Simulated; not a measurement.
Run report: TiRhH$_{4}$, geometry relaxation (part 1 of 3)

System: TiRhH$_{4}$ (P4/mmm, 6 atoms in the cell).
Method: DFT r2SCAN, scalar-relativistic, plane waves, PAW, no spin polarisation.

The structure derives from an entry of the Crystallography Open Database. It belongs to a series of runs on one base structure; here: 4 H put on empty site 2 of 1 host cells, relaxed.

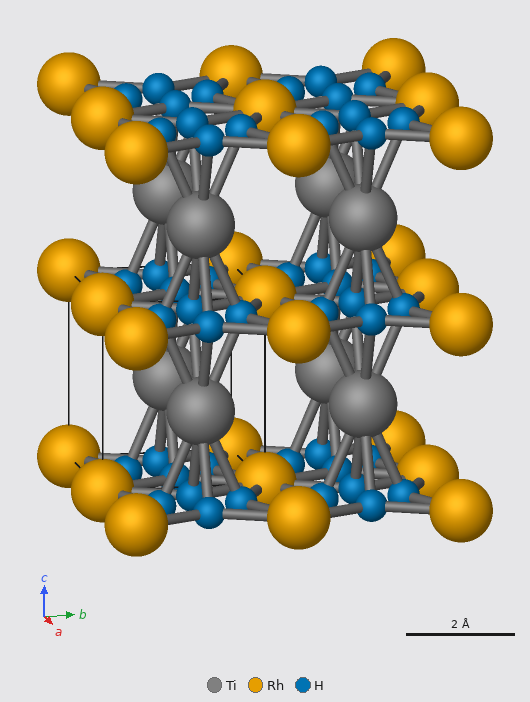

Fig. 1: The structure as given in the input (ball-and-stick view of the cell of the calculation, repeated 2 × 2 × 2, seen slightly off an axis).

## Input
```yaml
crystal:
  lattice:
    - [3.076829537, 0.0, 0.0]
    - [0.0, 3.076829537, 0.0]
    - [0.0, 0.0, 3.5329777722]
  atoms:
    - { symbol: Ti, position: [0.5, 0.5, 0.5] }
    - { symbol: Rh, position: [0.0, 0.0, 0.0] }
    - { symbol: H, position: [0.25, 0.5, 0.0] }
    - { symbol: H, position: [0.75, 0.5, 0.0] }
    - { symbol: H, position: [0.5, 0.25, 0.0] }
    - { symbol: H, position: [0.5, 0.75, 0.0] }
basis:
  ecutwfc: 500
kpoints:
  mp_grid: { grid: [6, 6, 6] }
hamiltonian:
  xc: r2scan
scf:
  occupations: { method: gaussian, width: 0.1 }
output:
  forces: true
  stress: true
  eigenvalues: true
relax:
  adjacent_minimum: "off"
  f_tol: 0.0325
  max_steps: 70
  cell: { stress_tol: 0.24 }
```

Hardware: 2 threads of Arm Neoverse V2, 24 GiB of memory available, shared host.

Command:
```bash
dft run input.yaml --threads 2 --pin off --max-ram 5120MiB --backend cpu --events-out ev --progress --plain --runs-dir out
```

## Log
```
Engine: dft, aarch64-unknown-linux-gnu
Pseudopotentials: kind: paw
Pseudopotential: Ti, paw, valence charge 12, recommended cutoff 500 eV (meta_gga), Ti.paw
Pseudopotential: Rh, paw, valence charge 17, recommended cutoff 500 eV (meta_gga), Rh.paw
Pseudopotential: H, paw, valence charge 1, recommended cutoff 500 eV (meta_gga), H.paw
Functional definition: r2SCAN
  parameter k0 = 0.174
  parameter k1 = 0.065
  parameter a1 = 4.9479
  exchange = r2scan_x(k0 = k0, k1 = k1, a1 = a1)
  correlation = r2scan_c
Crystal: 6 atoms, lattice volume = 33.446 Å³
Basis set: ecut = 500 eV, 829 PW (Γ), exchange–correlation on 96×96×108 points (64 copies of the dense FFT grid, shifted against one another)
Bands: 23, of which v1, the nominal top of the filled ones, is band 17 counted from 1 (16 counted from 0)
Symmetry: 16 space group operations
Space group: P4/mmm (ITA 123), of the structure as read, at distance tolerance 3.2e-5 Å
k-points: 40 of 216
Non-local potential: Ti, projectors of the file, l = 0: 3, l = 1: 2, l = 2: 3, l = 3: 1
Non-local potential: Rh, projectors of the file, l = 0: 3, l = 1: 2, l = 2: 2, l = 3: 1
Non-local potential: H, projectors of the file, l = 0: 2, l = 1: 1
PAW form: soft (Blöchl's): semilocal exchange-correlation on the pseudo side does not see the compensation charge
PAW frozen core: Ti, regenerated for the run's functional (the file was generated under x = pbe(κ = 0.804, μ = 0.2195149727645171), c = pbe(β = 0.06672455060314922))
PAW frozen core: Rh, regenerated for the run's functional (the file was generated under x = pbe(κ = 0.804, μ = 0.2195149727645171), c = pbe(β = 0.06672455060314922))
PAW one-centre angular grid: Ti, 590 points (default); XC on 160 Gauss nodes
PAW one-centre angular grid: Rh, 590 points (default); XC on 160 Gauss nodes
PAW one-centre angular grid: H, 302 points (default); XC on 160 Gauss nodes
Initial density: superposition of atomic densities (neutral atoms: chi_scale 0, normalization atom), corrected by the library's trained network
Initial wavefunctions: pseudopotential atomic-orbital guess
Functional: x = r2scan, c = r2scan; τ floored in thin density (d = 2e-4 eV/Å³)
SCF iter   1: F=—  HF=-8979.161336 eV  |F-HF|=—  |Δ(HF+E_count)|=         —  Δρ=4.64e-2  dr2=1.03e0  dr2_τ=1.85e-1  ethr=1.77e-3  ⟨swp⟩=5.2  Hψ=3906  notcnv=0
preconditioner: auto → none  [insulator: Δε(μ)=0.147 eV  Ē_g=9.763 eV  σ=0.100 eV  W_gap=0.63  n_scr=14 (ndim 8)  ℏωp=26.5 eV  f_vac=0.000  D(μ)=1.52/eV (n_scr^D=14)  ε∞_Penn≈8.4]
SCF iter   2: F=—  HF=-8979.854094 eV  |F-HF|=—  |Δ(HF+E_count)|=   6.93e-1  Δρ=1.17e-1  dr2=7.68e0  dr2_τ=3.96e-1  ethr=1.77e-3  ⟨swp⟩=3.0  Hψ=2143  notcnv=0  defer=54  recentre
SCF iter   3: F=—  HF=-8979.117313 eV  |F-HF|=—  |Δ(HF+E_count)|=   7.37e-1  Δρ=2.40e-2  dr2=2.65e-1  dr2_τ=4.80e-3  ethr=1.77e-3  ⟨swp⟩=3.0  Hψ=1903  notcnv=0  defer=54
SCF iter   4: F=—  HF=-8979.088693 eV  |F-HF|=—  |Δ(HF+E_count)|=   2.86e-2  Δρ=7.13e-3  dr2=1.57e-2  dr2_τ=9.84e-4  ethr=8.04e-4  ⟨swp⟩=2.0  Hψ=1418  notcnv=0  defer=53
SCF iter   5: F=—  HF=-8979.089226 eV  |F-HF|=—  |Δ(HF+E_count)|=   5.32e-4  Δρ=2.17e-3  dr2=1.25e-3  dr2_τ=1.11e-4  ethr=4.76e-5  ⟨swp⟩=2.0  Hψ=1092  notcnv=0  defer=53
SCF iter   6: F=—  HF=-8979.089358 eV  |F-HF|=—  |Δ(HF+E_count)|=   1.33e-4  Δρ=7.14e-4  dr2=8.16e-5  dr2_τ=7.20e-6  ethr=3.78e-6  ⟨swp⟩=2.2  Hψ=1125  notcnv=0  defer=53
SCF iter   7: F=—  HF=-8979.089406 eV  |F-HF|=—  |Δ(HF+E_count)|=   4.80e-5  Δρ=3.29e-4  dr2=5.13e-5  dr2_τ=2.13e-6  ethr=2.47e-7  ⟨swp⟩=2.0  Hψ=1227  notcnv=0  defer=53
SCF iter   8: F=—  HF=-8979.089404 eV  |F-HF|=—  |Δ(HF+E_count)|=   1.90e-6  Δρ=7.21e-5  dr2=1.48e-6  dr2_τ=8.73e-8  ethr=1.55e-7  ⟨swp⟩=1.9  Hψ=1008  notcnv=0  defer=53
SCF iter   9: F=-8979.089404 eV  HF=-8979.089404 eV  |F-HF|=3.02e-9  |Δ(HF+E_count)|=   7.87e-8  Δρ=1.15e-5  dr2=1.80e-8  dr2_τ=1.19e-9  ethr=3.03e-10  ⟨swp⟩=8.2  Hψ=4241  notcnv=0
SCF 1 converged in 9 iterations: F = -8979.089404 eV  dr2 = 1.80e-8
  greatest PAW one-centre occupation: 1.003 electrons in one spin orbital (limit 2), on the Ti atom at site 0 (counted from 0), in its partial waves of l = 1
relax step   1: F+E_penalty+E_count = -8979.08940435 eV  Δ(F+E_penalty+E_count) = +0.000e0 eV  max|allowed force component| = 1.500e0 eV/Å  Δτ_max = 0.0000 Å  P = +71.900 GPa  Ω = 33.446 Å³  (9 SCF iters, dr2 threshold 1.00e-7 eV, accepted)
Crystal: 6 atoms, lattice volume = 37.403 Å³
Basis set: ecut = 500 eV, 953 PW (Γ), exchange–correlation on 96×96×108 points (64 copies of the dense FFT grid, shifted against one another)
Initial density: handed on by an earlier stage of this run
Initial wavefunctions: those handed on with the density
iter 1 solved again at ethr=2.13e-3 eV; its pass at ethr=3.10e-3 eV (dr2=7.03e-1 eV) is discarded
SCF iter   1: F=—  HF=-8980.227892 eV  |F-HF|=—  |Δ(HF+E_count)|=         —  Δρ=3.47e-2  dr2=7.03e-1  dr2_τ=5.47e-1  ethr=2.13e-3  ⟨swp⟩=1.0  Hψ=4846  notcnv=0
preconditioner: auto → Kerker (q_TF=auto, 2.672 Å⁻¹)  [metal: Δε(μ)=0.056 eV  Ē_g=8.453 eV  σ=0.100 eV  W_gap=0.30  n_scr=14 (ndim 8)  ℏωp=25.0 eV  f_vac=0.000  D(μ)=2.23/eV (n_scr^D=26)]
SCF iter   2: F=—  HF=-8980.760425 eV  |F-HF|=—  |Δ(HF+E_count)|=   5.33e-1  Δρ=1.90e-2  dr2=1.21e-1  dr2_τ=3.42e-2  ethr=2.13e-3  ⟨swp⟩=2.2  Hψ=1592  notcnv=0  defer=1
SCF iter   3: F=—  HF=-8980.754601 eV  |F-HF|=—  |Δ(HF+E_count)|=   5.82e-3  Δρ=9.02e-3  dr2=2.33e-2  dr2_τ=8.12e-4  ethr=3.68e-4  ⟨swp⟩=2.0  Hψ=1415  notcnv=0  defer=45
SCF iter   4: F=—  HF=-8980.752322 eV  |F-HF|=—  |Δ(HF+E_count)|=   2.28e-3  Δρ=3.90e-3  dr2=5.98e-3  dr2_τ=8.52e-4  ethr=7.07e-5  ⟨swp⟩=2.0  Hψ=1412  notcnv=0  defer=45
SCF iter   5: F=—  HF=-8980.751356 eV  |F-HF|=—  |Δ(HF+E_count)|=   9.67e-4  Δρ=1.02e-3  dr2=1.92e-4  dr2_τ=2.20e-5  ethr=1.81e-5  ⟨swp⟩=2.4  Hψ=1442  notcnv=0  defer=45
SCF iter   6: F=—  HF=-8980.751413 eV  |F-HF|=—  |Δ(HF+E_count)|=   5.72e-5  Δρ=2.77e-4  dr2=3.49e-5  dr2_τ=1.44e-6  ethr=5.82e-7  ⟨swp⟩=2.0  Hψ=1482  notcnv=0  defer=45
SCF iter   7: F=—  HF=-8980.751414 eV  |F-HF|=—  |Δ(HF+E_count)|=   1.47e-6  Δρ=6.54e-5  dr2=1.73e-6  dr2_τ=4.62e-8  ethr=1.06e-7  ⟨swp⟩=2.5  Hψ=1181  notcnv=0  defer=45
SCF iter   8: F=-8980.751415 eV  HF=-8980.751415 eV  |F-HF|=4.93e-8  |Δ(HF+E_count)|=   5.80e-7  Δρ=1.70e-5  dr2=9.07e-8  dr2_τ=3.83e-9  ethr=1.82e-9  ⟨swp⟩=8.7  Hψ=4126  notcnv=0
SCF 2 converged in 8 iterations: F = -8980.751415 eV  dr2 = 9.07e-8
  greatest PAW one-centre occupation: 1.002 electrons in one spin orbital (limit 2), on the Ti atom at site 0 (counted from 0), in its partial waves of l = 1
relax step   2: F+E_penalty+E_count = -8980.75141495 eV  Δ(F+E_penalty+E_count) = -1.662e0 eV  max|allowed force component| = 6.719e-1 eV/Å  Δτ_max = 0.0446 Å  P = +31.791 GPa  Ω = 37.403 Å³  energy of the carried Pulay correction = -3.795e-3 eV  (8 SCF iters, dr2 threshold 6.00e-7 eV, accepted)
Crystal: 6 atoms, lattice volume = 40.498 Å³
Basis set: ecut = 500 eV, 1045 PW (Γ), exchange–correlation on 96×96×108 points (64 copies of the dense FFT grid, shifted against one another)
iter 1 solved again at ethr=9.51e-4 eV; its pass at ethr=3.10e-3 eV (dr2=3.14e-1 eV) is discarded
SCF iter   1: F=—  HF=-8981.174790 eV  |F-HF|=—  |Δ(HF+E_count)|=         —  Δρ=2.26e-2  dr2=3.18e-1  dr2_τ=3.46e-1  ethr=9.51e-4  ⟨swp⟩=1.0  Hψ=5198  notcnv=0
preconditioner: auto → Kerker (q_TF=auto, 2.637 Å⁻¹)  [metal: Δε(μ)=0.064 eV  Ē_g=7.771 eV  σ=0.100 eV  W_gap=0.34  n_scr=18 (ndim 8)  ℏωp=24.1 eV  f_vac=0.000  D(μ)=2.88/eV (n_scr^D=28)]
SCF iter   2: F=—  HF=-8981.506904 eV  |F-HF|=—  |Δ(HF+E_count)|=   3.32e-1  Δρ=1.38e-2  dr2=7.17e-2  dr2_τ=1.81e-2  ethr=9.51e-4  ⟨swp⟩=2.2  Hψ=1727  notcnv=0
SCF iter   3: F=—  HF=-8981.504254 eV  |F-HF|=—  |Δ(HF+E_count)|=   2.65e-3  Δρ=6.23e-3  dr2=8.26e-3  dr2_τ=4.52e-4  ethr=2.17e-4  ⟨swp⟩=2.0  Hψ=1375  notcnv=0  defer=26
SCF iter   4: F=—  HF=-8981.505922 eV  |F-HF|=—  |Δ(HF+E_count)|=   1.67e-3  Δρ=2.06e-3  dr2=1.37e-3  dr2_τ=2.24e-4  ethr=2.50e-5  ⟨swp⟩=2.1  Hψ=1288  notcnv=0  defer=26
SCF iter   5: F=—  HF=-8981.505914 eV  |F-HF|=—  |Δ(HF+E_count)|=   7.61e-6  Δρ=7.97e-4  dr2=2.17e-4  dr2_τ=1.40e-5  ethr=4.15e-6  ⟨swp⟩=2.1  Hψ=1346  notcnv=0  defer=26
SCF iter   6: F=—  HF=-8981.505923 eV  |F-HF|=—  |Δ(HF+E_count)|=   8.74e-6  Δρ=1.85e-4  dr2=1.91e-5  dr2_τ=3.63e-7  ethr=6.58e-7  ⟨swp⟩=2.9  Hψ=1484  notcnv=0  defer=26
SCF iter   7: F=—  HF=-8981.505934 eV  |F-HF|=—  |Δ(HF+E_count)|=   1.05e-5  Δρ=4.32e-5  dr2=6.79e-7  dr2_τ=1.74e-8  ethr=5.79e-8  ⟨swp⟩=2.0  Hψ=1223  notcnv=0  defer=26
SCF iter   8: F=-8981.505934 eV  HF=-8981.505934 eV  |F-HF|=1.79e-8  |Δ(HF+E_count)|=   6.17e-7  Δρ=1.05e-5  dr2=4.00e-8  dr2_τ=1.38e-9  ethr=1.82e-9  ⟨swp⟩=7.8  Hψ=3870  notcnv=0
SCF 3 converged in 8 iterations: F = -8981.505934 eV  dr2 = 4.00e-8
relax step   3: F+E_penalty+E_count = -8981.50593434 eV  Δ(F+E_penalty+E_count) = -7.545e-1 eV  max|allowed force component| = 2.000e-1 eV/Å  Δτ_max = 0.0443 Å  P = +10.248 GPa  Ω = 40.498 Å³  energy of the carried Pulay correction = -6.482e-3 eV  (8 SCF iters, dr2 threshold 6.00e-7 eV, accepted)
Crystal: 6 atoms, lattice volume = 42.089 Å³
Basis set: ecut = 500 eV, 1061 PW (Γ), exchange–correlation on 96×96×108 points (64 copies of the dense FFT grid, shifted against one another)
iter 1 solved again at ethr=1.99e-4 eV; its pass at ethr=3.10e-3 eV (dr2=6.56e-2 eV) is discarded
SCF iter   1: F=—  HF=-8981.637758 eV  |F-HF|=—  |Δ(HF+E_count)|=         —  Δρ=1.32e-2  dr2=6.80e-2  dr2_τ=2.66e-1  ethr=1.99e-4  ⟨swp⟩=1.0  Hψ=5252  notcnv=0
preconditioner: auto → Kerker (q_TF=auto, 2.620 Å⁻¹)  [metal: Δε(μ)=0.084 eV  Ē_g=7.408 eV  σ=0.100 eV  W_gap=0.44  n_scr=18 (ndim 8)  ℏωp=23.6 eV  f_vac=0.000  D(μ)=3.67/eV (n_scr^D=32)]
SCF iter   2: F=—  HF=-8981.874041 eV  |F-HF|=—  |Δ(HF+E_count)|=   2.36e-1  Δρ=9.80e-3  dr2=3.46e-2  dr2_τ=5.09e-3  ethr=1.99e-4  ⟨swp⟩=2.0  Hψ=1818  notcnv=0
SCF iter   3: F=—  HF=-8981.874855 eV  |F-HF|=—  |Δ(HF+E_count)|=   8.14e-4  Δρ=5.64e-3  dr2=6.08e-3  dr2_τ=2.81e-4  ethr=1.05e-4  ⟨swp⟩=1.9  Hψ=1138  notcnv=0  defer=1
SCF iter   4: F=—  HF=-8981.878523 eV  |F-HF|=—  |Δ(HF+E_count)|=   3.67e-3  Δρ=2.80e-3  dr2=1.93e-3  dr2_τ=1.22e-4  ethr=1.84e-5  ⟨swp⟩=2.2  Hψ=1160  notcnv=0  defer=1
SCF iter   5: F=—  HF=-8981.879671 eV  |F-HF|=—  |Δ(HF+E_count)|=   1.15e-3  Δρ=1.05e-3  dr2=3.83e-4  dr2_τ=9.84e-6  ethr=5.86e-6  ⟨swp⟩=2.0  Hψ=1273  notcnv=0  defer=2
SCF iter   6: F=—  HF=-8981.879760 eV  |F-HF|=—  |Δ(HF+E_count)|=   8.86e-5  Δρ=4.59e-4  dr2=8.46e-5  dr2_τ=3.02e-6  ethr=1.16e-6  ⟨swp⟩=2.3  Hψ=1219  notcnv=0  defer=2
SCF iter   7: F=—  HF=-8981.879819 eV  |F-HF|=—  |Δ(HF+E_count)|=   5.90e-5  Δρ=1.04e-4  dr2=4.28e-6  dr2_τ=1.89e-7  ethr=2.56e-7  ⟨swp⟩=2.0  Hψ=1324  notcnv=0  defer=2
SCF iter   8: F=-8981.879825 eV  HF=-8981.879825 eV  |F-HF|=4.52e-7  |Δ(HF+E_count)|=   6.17e-6  Δρ=3.31e-5  dr2=3.47e-7  dr2_τ=1.32e-8  ethr=1.82e-9  ⟨swp⟩=5.5  Hψ=4337  notcnv=0
SCF 4 converged in 8 iterations: F = -8981.879825 eV  dr2 = 3.47e-7
relax step   4: F+E_penalty+E_count = -8981.87982527 eV  Δ(F+E_penalty+E_count) = -3.739e-1 eV  max|allowed force component| = 5.186e-2 eV/Å  Δτ_max = 0.0481 Å  P = +0.541 GPa  Ω = 42.089 Å³  energy of the carried Pulay correction = -7.779e-3 eV  (8 SCF iters, dr2 threshold 6.00e-7 eV, accepted)
Crystal: 6 atoms, lattice volume = 42.050 Å³
Basis set: ecut = 500 eV, 1067 PW (Γ), exchange–correlation on 96×96×108 points (64 copies of the dense FFT grid, shifted against one another)
iter 1 solved again at ethr=3.04e-4 eV; its pass at ethr=3.10e-3 eV (dr2=1.00e-1 eV) is discarded
SCF iter   1: F=—  HF=-8981.964262 eV  |F-HF|=—  |Δ(HF+E_count)|=         —  Δρ=1.69e-2  dr2=9.72e-2  dr2_τ=1.59e-1  ethr=3.04e-4  ⟨swp⟩=1.0  Hψ=5146  notcnv=0
preconditioner: auto → Kerker (q_TF=auto, 2.620 Å⁻¹)  [metal: Δε(μ)=0.018 eV  Ē_g=7.355 eV  σ=0.100 eV  W_gap=0.10  n_scr=18 (ndim 8)  ℏωp=23.6 eV  f_vac=0.000  D(μ)=4.08/eV (n_scr^D=48)]
SCF iter   2: F=—  HF=-8982.093855 eV  |F-HF|=—  |Δ(HF+E_count)|=   1.30e-1  Δρ=8.98e-3  dr2=3.68e-2  dr2_τ=3.81e-3  ethr=2.95e-4  ⟨swp⟩=2.0  Hψ=1639  notcnv=0
SCF iter   3: F=—  HF=-8982.092229 eV  |F-HF|=—  |Δ(HF+E_count)|=   1.63e-3  Δρ=4.95e-3  dr2=1.45e-2  dr2_τ=1.04e-3  ethr=1.12e-4  ⟨swp⟩=2.0  Hψ=1160  notcnv=0  defer=2
SCF iter   4: F=—  HF=-8982.091866 eV  |F-HF|=—  |Δ(HF+E_count)|=   3.63e-4  Δρ=1.86e-3  dr2=1.93e-3  dr2_τ=7.26e-5  ethr=4.38e-5  ⟨swp⟩=1.2  Hψ=963  notcnv=0  defer=2
SCF iter   5: F=—  HF=-8982.092108 eV  |F-HF|=—  |Δ(HF+E_count)|=   2.41e-4  Δρ=6.93e-4  dr2=2.59e-4  dr2_τ=1.07e-5  ethr=5.84e-6  ⟨swp⟩=2.0  Hψ=1248  notcnv=0  defer=2
SCF iter   6: F=—  HF=-8982.092221 eV  |F-HF|=—  |Δ(HF+E_count)|=   1.13e-4  Δρ=2.34e-4  dr2=1.71e-5  dr2_τ=7.72e-7  ethr=7.84e-7  ⟨swp⟩=2.0  Hψ=1269  notcnv=0  defer=2
SCF iter   7: F=—  HF=-8982.092249 eV  |F-HF|=—  |Δ(HF+E_count)|=   2.81e-5  Δρ=7.79e-5  dr2=2.59e-6  dr2_τ=1.94e-7  ethr=5.17e-8  ⟨swp⟩=2.1  Hψ=1353  notcnv=0  defer=2
SCF iter   8: F=-8982.092252 eV  HF=-8982.092252 eV  |F-HF|=1.81e-7  |Δ(HF+E_count)|=   2.56e-6  Δρ=2.93e-5  dr2=3.57e-7  dr2_τ=1.03e-8  ethr=1.82e-9  ⟨swp⟩=7.8  Hψ=4351  notcnv=0
SCF 5 converged in 8 iterations: F = -8982.092252 eV  dr2 = 3.57e-7
```

Run time: the r2SCAN cell relaxation behind this (6 atoms in its input) needed 26 s of wall time on 2 threads of Arm Neoverse V2. The machine was shared, so the time is rough. The program was a development build.
